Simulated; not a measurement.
# Angle-resolved view of bilayer ScCl3

How far below the vacuum do the levels of bilayer ScCl3 lie, and where along the normal do they sit?

Main program and level: unnamed code; DFT, PBEsol, plane-wave PAW, default files, scalar-relativistic, in the first sound run; inputs show where later runs differ.

The database entry behind the starting cell is an old determination (1947), so it need not match the best structure at ambient conditions.

**1. Starting point**

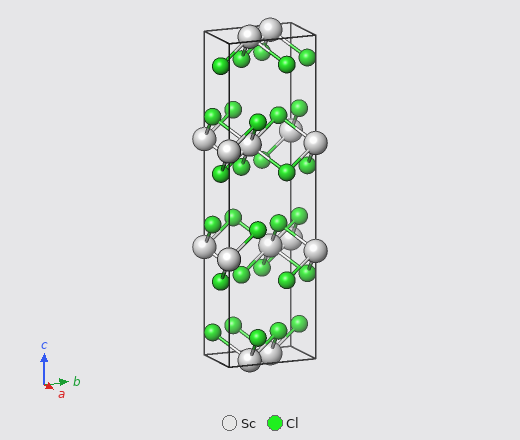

The starting structure, seen slightly off an axis (scandium white, chlorine green). This picture shows the conventional cell, with its axes. Some periodic images of atoms are drawn too.

**2. The crystal that the slab is cut from**

The crystal itself, as given and without relaxation, is the reference for what the surface changes.

Contents of input.yaml:

```yaml
crystal:
  lattice:
    - [3.192, 1.8429020593, 5.9266666667]
    - [-3.192, 1.8429020593, 5.9266666667]
    - [0.0, -3.6858041185, 5.9266666667]
  atoms:
    - { symbol: Sc, position: [0.3333, 0.3333, 0.3333] }
    - { symbol: Sc, position: [0.6667, 0.6667, 0.6667] }
    - { symbol: Cl, position: [0.7487, 0.4153, 0.082] }
    - { symbol: Cl, position: [0.082, 0.7487, 0.4153] }
    - { symbol: Cl, position: [0.4153, 0.082, 0.7487] }
    - { symbol: Cl, position: [0.2513, 0.5847, 0.918] }
    - { symbol: Cl, position: [0.918, 0.2513, 0.5847] }
    - { symbol: Cl, position: [0.5847, 0.918, 0.2513] }
kpoints:
  mp_grid: { grid: [4, 4, 4] }
scf:
  occupations: { method: fermi_dirac, width: 0.02 }
  n_extra_bands: 4
hamiltonian:
  xc: pbesol
  pseudopotentials: { kind: paw }
output:
  forces: true
  stress: true
```

Run with:

```sh
> dft run input.yaml --threads 8 --pin off --max-ram 20480MiB --backend cpu --events-out ev --progress --plain --runs-dir out
```

Numbers of over 12 decimals in the logs are rounded to 6 here.

The log of the run:

```text
scf.n_extra_bands = 4 over 32 filled bands (N_el = 64.0): the run solves 36 bands
Engine: dft, x86_64-unknown-linux-gnu
Pseudopotentials: kind: paw
Pseudopotential: Sc, paw, valence charge 11, recommended cutoff 420 eV (normal), Sc.paw
Pseudopotential: Cl, paw, valence charge 7, recommended cutoff 420 eV (normal), Cl.paw
Functional definition: PBEsol
  exchange = pbesol_x
  correlation = pbesol_c
Crystal: 8 atoms, lattice volume = 209.183 Å³
Basis set: ecut = 420 eV, 4129 PW (Γ), exchange–correlation on 96×96×96 points (8 copies of the dense FFT grid, shifted against one another)
Bands: 36, of which v1, the nominal top of the filled ones, is band 32 counted from 1 (31 counted from 0)
Symmetry: 6 space group operations
Space group: R-3 (ITA 148), of the structure as read, at distance tolerance 5.9e-5 Å
k-points: 14 of 64
Non-local potential: Sc, projectors of the file, l = 0: 3, l = 1: 2, l = 2: 3, l = 3: 1
Non-local potential: Cl, projectors of the file, l = 0: 2, l = 1: 2, l = 2: 2
PAW form: soft (Blöchl's): semilocal exchange-correlation on the pseudo side does not see the compensation charge
PAW frozen core: Sc, regenerated for the run's functional, and the local potential with it (the file was generated under x = pbe(κ = 0.804, μ = 0.219515), c = pbe(β = 0.066725))
PAW frozen core: Cl, regenerated for the run's functional, and the local potential with it (the file was generated under x = pbe(κ = 0.804, μ = 0.219515), c = pbe(β = 0.066725))
PAW one-centre angular grid: Sc, 590 points (default); XC on 64 Gauss nodes
PAW one-centre angular grid: Cl, 110 points (default); XC on 64 Gauss nodes
Initial density: superposition of atomic densities (neutral atoms: chi_scale 0, normalization atom), corrected by the library's trained network
Initial wavefunctions: pseudopotential atomic-orbital guess
Functional: x = pbesol(κ = 0.804, μ = 0.123457), c = pbesol(β = 0.046)
SCF iter   1: F=—  HF=-10604.084776 eV  |F-HF|=—  |Δ(HF+E_count)|=         —  Δρ=4.28e-3  dr2=7.30e-2  ethr=1.77e-3  ⟨swp⟩=5.6  Hψ=1998  notcnv=0
preconditioner: auto → Resta (q_TF=auto, 2.240 Å⁻¹)  ε∞=6.4  [insulator: Δε(μ)=2.981 eV  Ē_g=7.657 eV  σ=0.020 eV  W_gap=1.00  n_scr=46 (ndim 8)  ℏωp=17.8 eV  f_vac=0.048  D(μ)=0.00/eV (n_scr^D=0)  ε∞_Penn≈6.4]
SCF iter   2: F=—  HF=-10604.068687 eV  |F-HF|=—  |Δ(HF+E_count)|=   1.61e-2  Δρ=1.67e-3  dr2=5.67e-3  ethr=1.14e-4  ⟨swp⟩=2.6  Hψ=954  notcnv=0
SCF iter   3: F=—  HF=-10604.067709 eV  |F-HF|=—  |Δ(HF+E_count)|=   9.78e-4  Δρ=6.62e-4  dr2=1.03e-3  ethr=8.86e-6  ⟨swp⟩=2.0  Hψ=980  notcnv=0
SCF iter   4: F=—  HF=-10604.067768 eV  |F-HF|=—  |Δ(HF+E_count)|=   5.89e-5  Δρ=1.82e-4  dr2=6.00e-5  ethr=1.61e-6  ⟨swp⟩=2.9  Hψ=988  notcnv=0
SCF iter   5: F=—  HF=-10604.067863 eV  |F-HF|=—  |Δ(HF+E_count)|=   9.47e-5  Δρ=2.95e-5  dr2=1.95e-6  ethr=9.37e-8  ⟨swp⟩=2.1  Hψ=716  notcnv=0
SCF iter   6: F=—  HF=-10604.067867 eV  |F-HF|=—  |Δ(HF+E_count)|=   4.59e-6  Δρ=5.82e-6  dr2=1.47e-7  ethr=3.05e-9  ⟨swp⟩=2.0  Hψ=840  notcnv=0
SCF iter   7: F=-10604.067867 eV  HF=-10604.067867 eV  |F-HF|=1.17e-8  |Δ(HF+E_count)|=   1.63e-7  Δρ=1.40e-6  dr2=8.32e-9  ethr=1.56e-10  ⟨swp⟩=4.0  Hψ=1708  notcnv=0
SCF 1 converged in 7 iterations: F = -10604.067867 eV  dr2 = 8.32e-9
  greatest PAW one-centre occupation: 0.998 electrons in one spin orbital (limit 2), on the Sc atom at site 1 (counted from 0), in its partial waves of l = 0
SCF converged after 7 iterations
Free energy (F): -10604.067867 eV
Harris-Foulkes:  -10604.067867 eV  (|F-HF|=1.17e-8)
Internal energy: -10604.067867 eV  (E = F + TS)
E sigma→0 (E₀):  -10604.067867 eV
Fermi energy:    3.448001 eV
--- Per-component energies (eV) ---
  E_band       = -604.482006
  E_kinetic    = 1475.909087
  E_local      = -3948.926954  (includes V_loc(G=0)·N_el)
  E_nonlocal   = 332.407644
  E_hartree    = 1363.809252
  E_xc         = -839.972641
  E_vxc        = -981.835073  (∫ρ·V_xc dr)
  E_paw        = -5710.726970  (= ΣΔE_a)
  E_vpaw       = -209.656115  (= ΣTr[D̂ρ^β])
  E_aug_tail   = 0.000582  (compensation charges beyond the density's cutoff)
  E_ewald      = -3277.296509
  E_core_change = 0.728643  (= ΣΔE_core)
  E_smearing   = -0.000000  (= −TS)
  E_closure    = -0.000000  (closes the sum)
  Σ components = -10604.067867   (vs F -10604.067867, Δ=0.00e0)
--- Forces (eV/Å), atoms counted from 1 ---
  atom   1  Sc     0.00000000    -0.00000000    -0.00244392
  atom   2  Sc    -0.00000000     0.00000000     0.00244392
  atom   3  Cl    -0.75898607     0.00283356    -0.84125052
  atom   4  Cl     0.37703909    -0.65871800    -0.84125052
  atom   5  Cl     0.38194697     0.65588443    -0.84125052
  atom   6  Cl     0.75898607    -0.00283356     0.84125052
  atom   7  Cl    -0.37703909     0.65871800     0.84125052
  atom   8  Cl    -0.38194697    -0.65588443     0.84125052
  max |Σ_I F_I| component: 1.67e-16 eV/Å
--- Stress (GPa, compression-positive) ---
       -4.939313      -0.000000       0.000000
        0.000000      -4.939313      -0.000000
        0.000000      -0.000000      -4.959971
  P = ⅓ Tr σ = -4.9462 GPa (-49.462 kbar)
```

It took 0.93 s on 8 threads of AMD EPYC 7B13 (Zen 3), shared host; peak memory 0.82 GiB.

Numbers from this step:

| Property | Result |
| --- | --- |
| free energy | -10604.0679 eV |
| Fermi energy | 3.448 eV |
| gap by band count | 3.089 eV |
| symmetry operations | 6 |
| pressure | -4.946 GPa |

The largest force, 1.13 eV/Å, shows that the atoms would still move at this level, mesh and basis. At -4.9 GPa the cell is away from the equilibrium volume of this level: left free, it would shrink.

**3. Relaxation**

System of this step: ScCl3. The cell holds 16 atoms: 12 Cl and 4 Sc. Its edges and angles: a = 6.384 Å, b = 6.384 Å, c = 23.843 Å, α = 90.0°, β = 90.0°, γ = 120.0°. It derives from ScCl3. How the cell was made: sheets cut from a layered crystal; 2 sheets. Regions: L1, 3 atoms (3 Cl); L2, 2 atoms (2 Sc); L3, 3 atoms (3 Cl); rest, 8 atoms (6 Cl and 2 Sc). Vacuum lies along c.

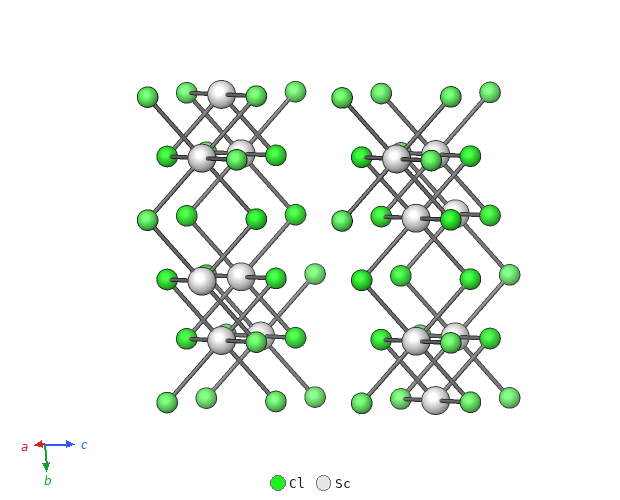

The cell of this step (chlorine green, scandium white). Some periodic images of atoms are drawn too.

The cut or typed positions aren't at rest, and spectra shift with geometry, so the relaxation comes first. A dispersion term is on, which sets the spacing of the sheets.

Contents of input.yaml:

```yaml
crystal:
  lattice:
    - [6.384, 0.0, 0.0]
    - [-3.192, 5.528706178, 0.0]
    - [0.0, 0.0, 23.8425866667]
  atoms:
    - { symbol: Cl, position: [0.666633333, 0.666666667, 0.685436815] }
    - { symbol: Cl, position: [3.3333e-05, 0.333366667, 0.685436815] }
    - { symbol: Cl, position: [0.333333333, 0.999966667, 0.685436815] }
    - { symbol: Sc, position: [0.0, 0.0, 0.624312267] }
    - { symbol: Sc, position: [0.666666667, 0.333333333, 0.624262552] }
    - { symbol: Cl, position: [3.3333e-05, 0.666666667, 0.563138004] }
    - { symbol: Cl, position: [0.666633333, 0.999966667, 0.563138004] }
    - { symbol: Cl, position: [0.333333333, 0.333366667, 0.563138004] }
    - { symbol: Cl, position: [0.999966667, 0.333333333, 0.436861996] }
    - { symbol: Cl, position: [0.333366667, 3.3333e-05, 0.436861996] }
    - { symbol: Cl, position: [0.666666667, 0.666633333, 0.436861996] }
    - { symbol: Sc, position: [0.333333333, 0.666666667, 0.375737448] }
    - { symbol: Sc, position: [0.0, 0.0, 0.375687733] }
    - { symbol: Cl, position: [0.333366667, 0.333333333, 0.314563185] }
    - { symbol: Cl, position: [0.999966667, 0.666633333, 0.314563185] }
    - { symbol: Cl, position: [0.666666667, 3.3333e-05, 0.314563185] }
kpoints:
  mp_grid: { grid: [3, 3, 1] }
scf:
  occupations: { method: fermi_dirac, width: 0.02 }
  n_extra_bands: 13
hamiltonian:
  xc: pbesol
  pseudopotentials: { kind: paw }
  dispersion: d3bj
output:
  forces: true
  write_potential: true
  volumetric_format: []
relax:
  f_tol: 0.03
  max_steps: 45
```

The log of the run:

```text
[...]
Crystal: 16 atoms, lattice volume = 841.530 Å³
Basis set: ecut = 420 eV, 16507 PW (Γ), exchange–correlation on 90×90×320 points (8 copies of the dense FFT grid, shifted against one another)
Bands: 77, of which v1, the nominal top of the filled ones, is band 64 counted from 1 (63 counted from 0)
Symmetry: 6 space group operations
[...]
k-points: 3 of 9
[...]
SCF iter   1: F=—  HF=-21210.484080 eV  |F-HF|=—  |Δ(HF+E_count)|=         —  Δρ=2.86e-3  dr2=1.34e-1  ethr=1.77e-3  ⟨swp⟩=5.0  Hψ=877  notcnv=0
[...]
SCF iter   6: F=-21210.456452 eV  HF=-21210.456454 eV  |F-HF|=1.47e-6  |Δ(HF+E_count)|=   3.89e-6  Δρ=1.13e-5  dr2=2.99e-6  ethr=8.19e-9  ⟨swp⟩=8.0  Hψ=1797  notcnv=0
SCF 1 converged in 6 iterations: F = -21210.456452 eV  dr2 = 2.99e-6
[...]
relax step   1: F+E_penalty+E_count = -21210.45645235 eV  Δ(F+E_penalty+E_count) = +0.000e0 eV  max|allowed force component| = 8.339e-1 eV/Å  Δτ_max = 0.0000 Å  (6 SCF iters, dr2 threshold 2.25e-5 eV, accepted)
[...]
iter 1 solved again at ethr=1.63e-3 eV; its pass at ethr=3.10e-3 eV (dr2=2.08e0 eV) is discarded
[...]
SCF iter   6: F=-21211.480455 eV  HF=-21211.480454 eV  |F-HF|=7.00e-7  |Δ(HF+E_count)|=   6.17e-5  Δρ=1.78e-5  dr2=5.25e-6  ethr=3.40e-8  ⟨swp⟩=11.0  Hψ=2149  notcnv=0
SCF 2 converged in 6 iterations: F = -21211.480455 eV  dr2 = 5.25e-6
relax step   2: F+E_penalty+E_count = -21211.48045511 eV  Δ(F+E_penalty+E_count) = -1.024e0 eV  max|allowed force component| = 4.049e-1 eV/Å  Δτ_max = 0.1976 Å  (6 SCF iters, dr2 threshold 4.35e-5 eV, accepted)
[...]
SCF iter   6: F=-21211.619524 eV  HF=-21211.619521 eV  |F-HF|=2.53e-6  |Δ(HF+E_count)|=   1.67e-5  Δρ=2.16e-5  dr2=3.12e-6  ethr=8.00e-9  ⟨swp⟩=10.0  Hψ=2058  notcnv=0
SCF 3 converged in 6 iterations: F = -21211.619524 eV  dr2 = 3.12e-6
relax step   3: F+E_penalty+E_count = -21211.61952387 eV  Δ(F+E_penalty+E_count) = -1.391e-1 eV  max|allowed force component| = 6.466e-2 eV/Å  Δτ_max = 0.1940 Å  (6 SCF iters, dr2 threshold 1.02e-5 eV, accepted)
SCF iter   1: F=—  HF=-21211.627167 eV  |F-HF|=—  |Δ(HF+E_count)|=         —  Δρ=1.41e-3  dr2=1.46e-2  ethr=1.42e-4  ⟨swp⟩=4.0  Hψ=509  notcnv=0  defer=19
[...]
SCF iter   7: F=-21211.624291 eV  HF=-21211.624291 eV  |F-HF|=2.01e-8  |Δ(HF+E_count)|=   6.54e-8  Δρ=1.20e-6  dr2=1.61e-8  ethr=7.81e-11  ⟨swp⟩=9.0  Hψ=1559  notcnv=0
SCF 4 converged in 7 iterations: F = -21211.624291 eV  dr2 = 1.61e-8
relax step   4: F+E_penalty+E_count = -21211.62429120 eV  Δ(F+E_penalty+E_count) = -4.767e-3 eV  max|allowed force component| = 9.486e-3 eV/Å  Δτ_max = 0.0486 Å  (7 SCF iters, accepted)
NSCF: frozen V_eff on 3 k-points
the band table was solved once a step of the walk had ended and its energy, with any forces and stress, was formed, with the checks that follow a solve (1141 applications of the Hamiltonian). They found nothing against the state; the energy, forces and stress were not computed again (output.eigenvalues in the input reference)
WARN: The output density's exchange-correlation potential varies sharply where the density is thin. Do not read a vacuum level from v_tot or v_xc, or from such a field of the output density. On a cell that repeats whose density bears no net charge and no dipole along the vacuum's axis use v_es (v_loc + v_h of the components); under efield.dipole_correction with no amplitude use v_es + v_field, which holds any externa [...]
SCF converged after 7 iterations
Free energy (F): -21211.624291 eV
[...]
Internal energy: -21211.624291 eV  (E = F + TS)
E sigma→0 (E₀):  -21211.624291 eV
Fermi energy:    -1.362496 eV
[...]
--- Forces (eV/Å), atoms counted from 1 ---
  atom   1  Cl     0.00141845     0.00021355    -0.00246665
  atom   2  Cl    -0.00052429    -0.00133518    -0.00246665
  atom   3  Cl    -0.00089416     0.00112164    -0.00246665
  atom   4  Sc     0.00000000     0.00000000    -0.00450110
  atom   5  Sc     0.00000000    -0.00000000    -0.00274950
  atom   6  Cl     0.00360883     0.00079251    -0.00948587
  atom   7  Cl    -0.00111808    -0.00352159    -0.00948587
  atom   8  Cl    -0.00249075     0.00272908    -0.00948587
  atom   9  Cl    -0.00360883    -0.00079251     0.00948587
  atom  10  Cl     0.00111808     0.00352159     0.00948587
  atom  11  Cl     0.00249075    -0.00272908     0.00948587
  atom  12  Sc    -0.00000000     0.00000000     0.00274950
  atom  13  Sc    -0.00000000    -0.00000000     0.00450110
  atom  14  Cl    -0.00141845    -0.00021355     0.00246665
  atom  15  Cl     0.00052429     0.00133518     0.00246665
  atom  16  Cl     0.00089416    -0.00112164     0.00246665
  max |Σ_I F_I| component: 1.30e-18 eV/Å
--- Band table (eV) ---
  k-point 0: bands = [... 60 lower, -3.3671, -3.3671, -3.3301, -3.3301, 0.9125, 0.9125, 0.9139, 0.9252, ... 9 higher]
  k-point 1: bands = [... 60 lower, -3.4677, -3.4025, -3.3768, -3.3148, 0.6613, 0.6687, 0.6914, 0.7166, ... 9 higher]
  k-point 2: bands = [... 60 lower, -3.5228, -3.4549, -3.4549, -3.4265, 0.5748, 0.5989, 0.5989, 0.6237, ... 9 higher]
--- Relaxed structure (4 steps of the walk, 4 accepted, 0 SCFs on fresh bases) ---
  F+E_penalty+E_count = -21211.62429120 eV   max|allowed force component| = 9.486e-3 eV/Å
  atoms:
    - { symbol: Cl, position: [0.696798, 0.666840, 0.679445] }
    - { symbol: Cl, position: [-0.029958, 0.303202, 0.679445] }
    - { symbol: Cl, position: [0.333160, 1.029958, 0.679445] }
    - { symbol: Sc, position: [4.762312508141526e-19, 1.3727289827344492e-19, 0.620467] }
    - { symbol: Sc, position: [0.666667, 0.333333, 0.620545] }
    - { symbol: Cl, position: [-0.028542, 0.666287, 0.561956] }
    - { symbol: Cl, position: [0.694829, 1.028542, 0.561956] }
    - { symbol: Cl, position: [0.333713, 0.305171, 0.561956] }
    - { symbol: Cl, position: [1.028542, 0.333713, 0.438044] }
    - { symbol: Cl, position: [0.305171, -0.028542, 0.438044] }
    - { symbol: Cl, position: [0.666287, 0.694829, 0.438044] }
    - { symbol: Sc, position: [0.333333, 0.666667, 0.379455] }
    - { symbol: Sc, position: [4.762312508141443e-19, 1.3727289827343635e-19, 0.379533] }
    - { symbol: Cl, position: [0.303202, 0.333160, 0.320555] }
    - { symbol: Cl, position: [1.029958, 0.696798, 0.320555] }
    - { symbol: Cl, position: [0.666840, -0.029958, 0.320555] }
```

Run time: 6.6 s. Hardware: 8 threads; peak memory 1.4 GiB; 45 s of CPU time.

The steps of the relaxation:

| step | energy less that of the first step (eV) | largest force component (eV/Å) |
| --- | --- | --- |
| 1 | 0.0000 | 0.8339 |
| 2 | -1.0240 | 0.4049 |
| 3 | -1.1631 | 0.0647 |
| 4 | -1.1678 | 0.0095 |

Forces are held to the 6 operations that the run works with; a distortion that breaks them can't arise in this run.

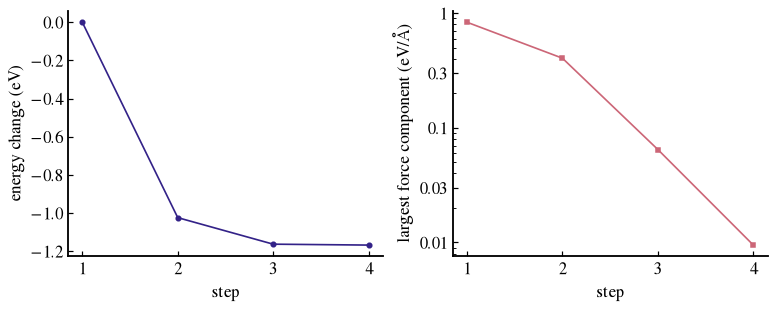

Energy and largest force along the relaxation.

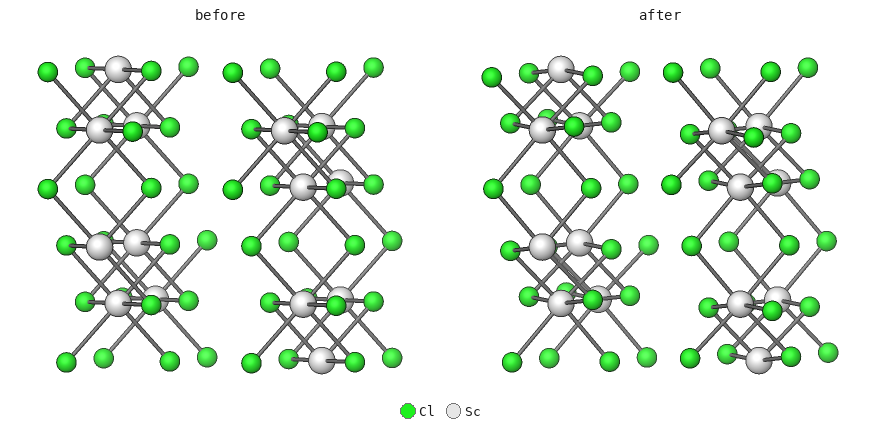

The structure before and after the relaxation, drawn at the same scale.

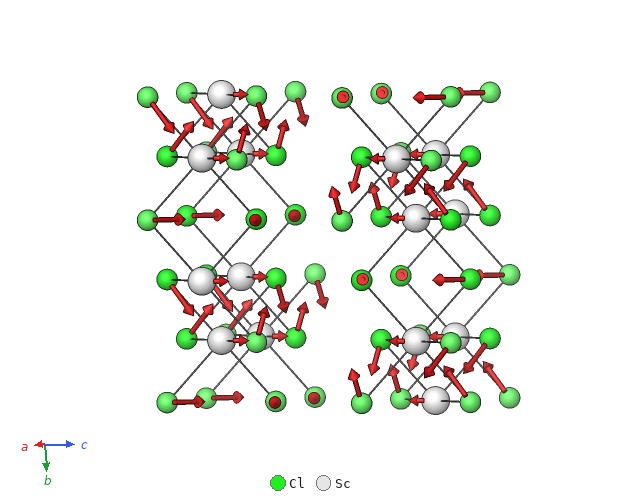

Displacements in the relaxation, exaggerated; the longest in the cell stands for 0.24 Å. Some periodic images of atoms are drawn too.

The atoms that moved most (Å):

| atom | dx | dy | dz | length |
| --- | --- | --- | --- | --- |
| Cl1 | 0.192 | 0.001 | -0.143 | 0.239 |
| Cl14 | -0.192 | -0.001 | 0.143 | 0.239 |
| Cl2 | -0.095 | -0.167 | -0.143 | 0.239 |
| Cl15 | 0.095 | 0.167 | 0.143 | 0.239 |
| Cl3 | -0.097 | 0.166 | -0.143 | 0.239 |
| Cl16 | 0.097 | -0.166 | 0.143 | 0.239 |
| Cl11 | -0.092 | 0.156 | 0.028 | 0.183 |
| Cl8 | 0.092 | -0.156 | -0.028 | 0.183 |

A gap read on the k-mesh alone can miss the band edges.

Numbers from this step:

| Quantity | Value |
| --- | --- |
| free energy | -21211.6243 eV |
| Fermi energy | -1.362 eV |
| gap on the k-mesh | 3.890 eV |
| ionisation potential, upper face | 8.137 eV |
| upper vacuum level less the lowest empty level (Kohn–Sham affinity) | 4.248 eV |
| ionisation potential, lower face | 8.137 eV |

The relaxation ends 73 meV an atom lower, with a largest force component of 0.0095 eV/Å.

(Part 1 of 3 ends here.)

[Logs are printed without paths, hosts, clocks, repeated set-up lines and the standing remarks that a program may print on its own settings, such as how far it seeks lower states.]

[Hosts, paths, dates, database ids (printed as entryN), source tags and the programs' standing remarks are cut or masked in the printed files.]

[Maps of the electrostatic potential energy from the program leave out the sawtooth potential of an applied field or a dipole correction, so their vacuum need not be flat; work functions include it.]
